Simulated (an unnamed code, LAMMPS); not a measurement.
# Liquid dimethyl carbonate at 300 K (108 atoms), the geometry as built

9 dimethyl carbonate placed at random, at 1.07 g/cm³; overlaps pushed apart, then 10 ps at 400 K with MMFF94 bonds, angles, torsions, charges and radii (Halgren, J. Comput. Chem. 17, 490 (1996)) in harmonic and 12-6 forms. Snapshot after 20 ps at 300 K and fixed volume. The starting density is a measured one.

This is the geometry as built. Method: Kohn-Sham DFT, PBE+D4, PAW (set soft_2), plane waves (unnamed code); cutoff 420 eV, Γ point, gaussian smearing of 0.025 eV; density 1.07 g/cm³.

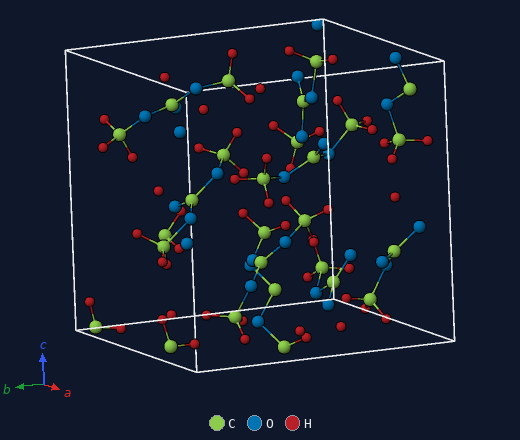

The structure (carbon green, oxygen blue, hydrogen red). Bonds to atoms that aren't drawn are left out. Some periodic images of atoms are drawn too.

Cell vectors (Å):

```
10.785 0.000 0.000
0.000 10.785 0.000
0.000 0.000 10.785
```

Positions (Å):

```
1 C 9.333 1.329 7.682
2 O 8.652 1.455 8.963
3 C 8.155 0.255 9.339
4 O 8.374 9.992 8.800
5 O 7.463 0.484 10.463
6 C 7.051 10.108 0.356
7 H 10.002 2.244 7.762
8 H 8.620 1.321 6.834
9 H 9.990 0.438 7.650
10 H 7.912 9.504 0.518
11 H 6.537 10.175 1.323
12 H 6.339 9.606 10.564
13 C 3.728 2.159 2.011
14 O 2.802 2.022 0.889
15 C 2.025 0.925 1.065
16 O 2.172 0.233 2.051
17 O 1.118 0.757 0.038
18 C 0.624 10.242 0.161
19 H 4.336 3.048 1.839
20 H 4.513 1.387 2.020
21 H 3.208 2.221 2.923
22 H 10.742 10.065 10.035
23 H 1.472 9.580 0.152
24 H 0.103 10.217 1.052
25 C 10.299 6.878 0.470
26 O 9.898 7.742 1.479
27 C 10.356 7.201 2.724
28 O 0.168 6.103 2.842
29 O 10.068 8.056 3.710
30 C 10.290 7.515 4.947
31 H 10.036 5.818 0.673
32 H 0.577 7.052 0.267
33 H 9.702 7.195 10.361
34 H 9.895 6.445 5.043
35 H 0.552 7.383 5.073
36 H 9.818 8.157 5.690
37 C 7.134 4.370 4.580
38 O 6.053 4.714 3.630
39 C 6.338 5.889 3.023
40 O 7.260 6.649 3.334
41 O 5.484 5.951 1.985
42 C 6.008 6.900 0.982
43 H 8.068 4.492 4.011
44 H 7.103 3.367 4.890
45 H 6.957 5.036 5.400
46 H 5.871 6.463 0.055
47 H 5.503 7.856 1.084
48 H 7.067 7.081 1.017
49 C 4.723 1.149 7.550
50 O 4.505 2.057 6.492
51 C 3.253 2.115 6.193
52 O 2.416 1.273 6.488
53 O 2.993 3.253 5.511
54 C 1.612 3.480 5.267
55 H 5.805 0.998 7.851
56 H 4.447 0.180 7.214
57 H 4.078 1.406 8.418
58 H 0.841 2.959 5.883
59 H 1.424 4.592 5.341
60 H 1.395 3.201 4.272
61 C 3.378 8.555 3.477
62 O 3.616 7.499 4.481
63 C 4.622 7.881 5.380
64 O 5.319 8.914 5.356
65 O 4.839 6.876 6.333
66 C 5.907 7.082 7.220
67 H 4.297 8.880 2.966
68 H 2.862 9.401 3.995
69 H 2.657 8.303 2.755
70 H 5.705 6.387 7.986
71 H 6.795 6.679 6.630
72 H 5.926 8.106 7.608
73 C 8.079 10.645 4.847
74 O 9.184 0.545 4.223
75 C 8.774 1.451 3.322
76 O 7.680 1.462 2.751
77 O 9.741 2.246 3.025
78 C 9.594 2.898 1.750
79 H 7.346 0.672 5.110
80 H 8.348 10.062 5.758
81 H 7.651 9.885 4.194
82 H 9.436 2.191 0.905
83 H 8.749 3.508 1.737
84 H 10.438 3.505 1.597
85 C 2.764 5.314 9.414
86 O 1.753 6.211 9.066
87 C 2.252 7.470 8.653
88 O 3.412 7.853 8.764
89 O 1.194 8.119 8.117
90 C 1.539 9.370 7.609
91 H 2.395 4.943 10.367
92 H 3.704 5.758 9.620
93 H 2.954 4.550 8.664
94 H 0.665 9.674 7.014
95 H 1.852 10.122 8.328
96 H 2.326 9.228 6.838
97 C 9.214 5.512 8.054
98 O 8.029 4.761 7.996
99 C 7.515 4.417 9.237
100 O 7.918 4.795 10.293
101 O 6.450 3.574 9.128
102 C 5.961 3.091 10.389
103 H 9.468 5.951 7.116
104 H 10.041 4.948 8.517
105 H 8.915 6.338 8.722
106 H 5.417 2.160 10.285
107 H 6.813 2.877 0.286
108 H 5.186 3.849 10.770
```

Q: Give the force and the charge of every atom.

Columns: atom, q, fx, fy, fz (forces in eV/Å, q the intrinsic-atomic-orbital charge in e).

```
1 -0.28 1.343 1.489 0.529
2 -0.34 -0.168 -0.865 -0.766
3 0.65 0.175 1.342 0.902
4 -0.50 -0.153 -1.264 -0.446
5 -0.31 -0.283 0.890 0.524
6 -0.34 -0.018 -0.562 0.851
7 0.19 -0.698 -0.868 -0.861
8 0.17 0.351 0.242 0.457
9 0.18 -0.405 0.306 0.052
10 0.19 0.780 -0.943 0.175
11 0.21 0.395 1.417 0.091
12 0.19 -1.043 -1.197 -1.429
13 -0.32 1.493 0.367 -1.527
14 -0.34 -0.155 -0.147 -0.203
15 0.65 0.463 1.117 0.095
16 -0.49 -0.715 -0.852 -0.353
17 -0.33 2.106 1.772 0.824
18 -0.31 -1.008 -0.638 -3.080
19 0.20 -0.507 0.521 -0.113
20 0.19 -0.544 -0.478 0.064
21 0.20 -0.661 0.002 1.283
22 0.18 0.728 0.085 1.184
23 0.18 0.209 -0.907 0.045
24 0.21 -1.393 -0.802 1.914
25 -0.28 -0.491 -0.407 -2.302
26 -0.34 0.428 -0.458 3.797
27 0.64 0.573 -1.163 -1.358
28 -0.50 -1.513 2.635 -0.224
29 -0.28 -0.775 0.309 -2.513
30 -0.30 -0.601 -2.128 1.870
31 0.18 0.376 0.502 -0.069
32 0.16 0.028 -0.490 -0.124
33 0.17 0.546 -0.185 0.489
34 0.16 0.003 1.228 -0.212
35 0.19 1.290 0.169 0.655
36 0.19 0.108 0.106 0.127
37 -0.31 -0.311 1.337 -1.548
38 -0.33 0.758 -0.434 0.487
39 0.65 0.792 -0.752 0.706
40 -0.52 -1.329 -0.559 -0.602
41 -0.33 1.191 1.468 -0.893
42 -0.33 -0.528 0.529 1.519
43 0.18 0.097 0.369 0.586
44 0.21 -0.850 -1.558 0.261
45 0.19 0.648 0.372 0.791
46 0.20 -0.911 -0.916 -2.013
47 0.17 -0.360 0.152 -0.047
48 0.20 0.694 -0.129 0.747
49 -0.30 1.073 -0.983 1.413
50 -0.30 2.583 0.802 0.447
51 0.66 -2.597 -0.054 -0.789
52 -0.53 -0.119 0.186 0.053
53 -0.32 0.130 -0.296 0.693
54 -0.32 -1.232 1.619 0.436
55 0.18 -0.893 1.093 -0.532
56 0.20 -0.545 -1.190 -0.273
57 0.17 0.464 -0.003 -0.235
58 0.18 1.024 0.019 0.169
59 0.19 0.380 -0.879 -0.001
60 0.20 -0.300 -0.359 -1.466
61 -0.32 0.376 1.318 1.834
62 -0.33 1.380 0.849 0.718
63 0.63 1.385 0.261 0.375
64 -0.50 -1.801 -1.768 -0.276
65 -0.33 -2.518 1.031 -2.553
66 -0.29 1.287 -0.112 -1.532
67 0.18 -0.069 -0.058 0.413
68 0.19 0.808 -0.153 -0.182
69 0.22 -0.928 -1.461 -0.935
70 0.20 -0.127 -0.837 1.301
71 0.15 -0.278 1.138 1.077
72 0.19 0.475 -0.045 -0.204
73 -0.30 -0.955 0.176 0.558
74 -0.33 0.169 -0.111 0.854
75 0.66 -2.283 -1.601 -1.023
76 -0.54 0.341 -0.124 0.796
77 -0.31 2.247 1.170 -0.548
78 -0.34 -0.191 -1.439 -0.562
79 0.17 0.116 -1.071 -0.119
80 0.19 0.550 0.774 -0.394
81 0.21 -0.276 0.220 -0.412
82 0.18 0.359 -0.005 0.580
83 0.20 -1.663 1.226 0.206
84 0.22 1.461 0.681 -0.074
85 -0.33 -0.254 -1.086 1.195
86 -0.34 0.424 2.663 -1.596
87 0.64 -0.127 -1.302 0.322
88 -0.48 -1.548 -0.202 -0.085
89 -0.31 0.565 -1.295 1.303
90 -0.30 0.159 0.811 -2.422
91 0.20 0.205 -0.953 0.176
92 0.18 1.027 0.961 0.126
93 0.19 -0.404 -0.343 -0.277
94 0.19 0.029 0.334 0.416
95 0.19 -0.032 0.065 0.313
96 0.18 0.035 0.306 0.436
97 -0.30 -0.136 0.979 2.195
98 -0.34 -1.691 -2.020 0.223
99 0.65 -0.773 -0.839 -1.458
100 -0.49 1.154 0.922 1.281
101 -0.33 0.547 0.123 -1.204
102 -0.28 -0.550 1.211 1.096
103 0.20 0.023 -0.157 -1.023
104 0.18 -0.058 0.129 -0.238
105 0.17 0.893 0.248 -0.025
106 0.19 -0.059 -0.280 -0.740
107 0.19 -0.685 0.485 -0.107
108 0.15 1.272 -0.795 -0.057
```

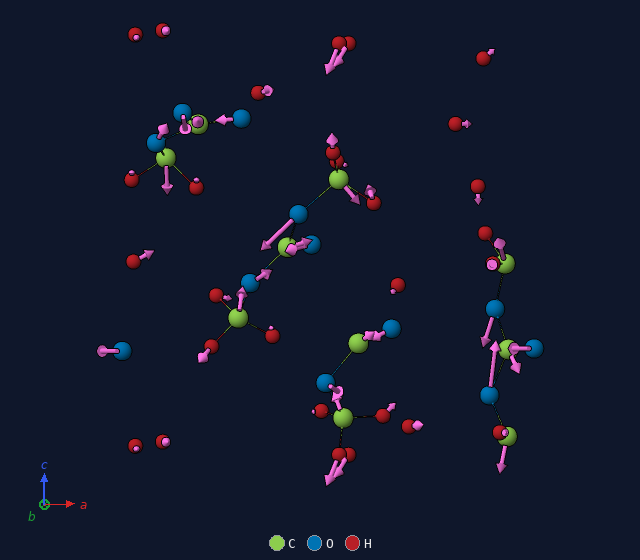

The forces as arrows, the longest 3.85 eV/Å. Drawn is a slice 4 Å thick, seen along the normal of the ac plane. Bonds to atoms that aren't drawn are left out.

The force components of 0.98 eV/Å r.m.s. hold both thermal displacement and the mismatch between the potential that made the cell and DFT, above all in bond lengths inside molecules. The network of contacts between molecules at the start is that of the classical potential that made the cell, and needn't be the one that DFT or experiment would give. Only the Γ point is sampled, in a cell whose shortest periodic width is 11 Å.

The r.m.s. force component is 0.984 eV/Å; the longest force, 3.85 eV/Å, acts on O26.

Measured cost: 9 s on 4 threads of Intel Xeon Platinum 8488C (Sapphire Rapids), shared host (unnamed code, SCF and DOS, PBE+D4, H2CO, 108 atoms, k-mesh 1×1×1, cutoff 420 eV).

[Logs are printed without paths, hosts, clocks, repeated set-up lines and the standing remarks that a program may print on its own settings, such as how far it seeks lower states.]

[Hosts, paths, dates, database ids (printed as entryN), source tags and the programs' standing remarks are cut or masked in the printed files.]

[The MMFF94 radii named for the starting cell were scaled by 0.96; in molecules described by MMFF94, hydrogen bound to N, O or S took a small fixed 12-6 site in their place.]
